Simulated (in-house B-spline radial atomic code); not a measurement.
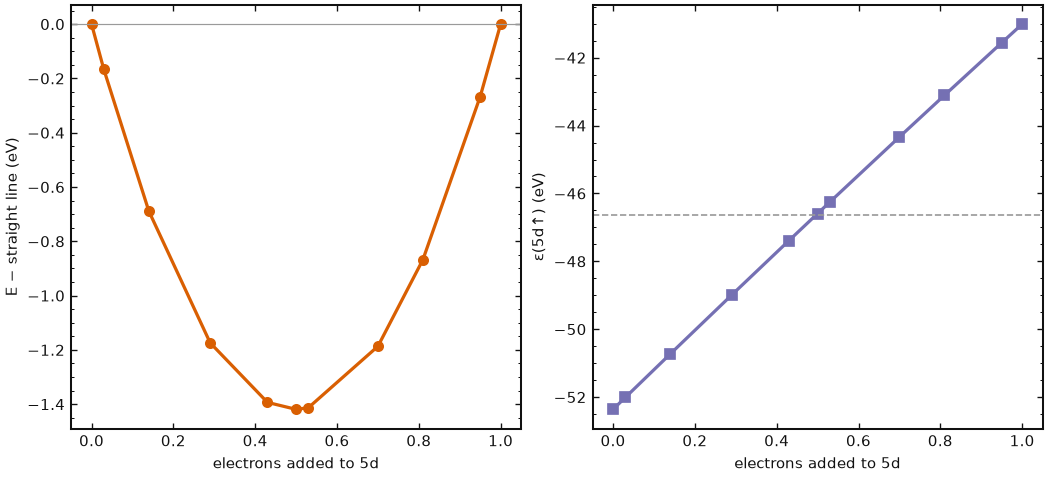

Computed with an in-house B-spline radial code: scalar-relativistic (spin-free one-electron X2C) LC-wPBE, spin-polarised, spherical fractional occupations, Fermi nucleus, basis-set limit. The occupation of the 5d shell is varied from Os⁴⁺ ([Xe] 4f14 5d4 (high spin)) to Os³⁺ ([Xe] 4f14 5d5 (high spin)), with spherical fractional occupations. The plot shows the total energy less the straight line between the end points, and the eigenvalue of 5d↑ (the dashed line is minus the energy to take the whole electron out).

Is the energy convex or concave in the occupation, and by how much?

The curve is convex (below the straight line), with the largest deviation among the points computed, −1.42 eV, at 0.5. The end points differ by 46.6 eV, the energy to take the electron out. The eigenvalue, which is the slope of the energy (Janak's theorem), moves from −52.4 eV at 0 to −41.0 eV at 1; for a straight line it would stay constant, and a parabola would sag by an eighth of this change, scaled to a whole electron, 1.42 eV. Convexity is the mark of the delocalisation error, which puts fractional charges too low; for p, d and f shells the spherical spreading of the fraction adds to it. Exact exchange at spherical fractional occupations leaves self-interaction in partly filled shells, which adds to the curvature.

Time and hardware: 11 timed runs behind this took 2 to 2.6 s of wall time each (median 2.2 s), on one thread (processor not recorded).
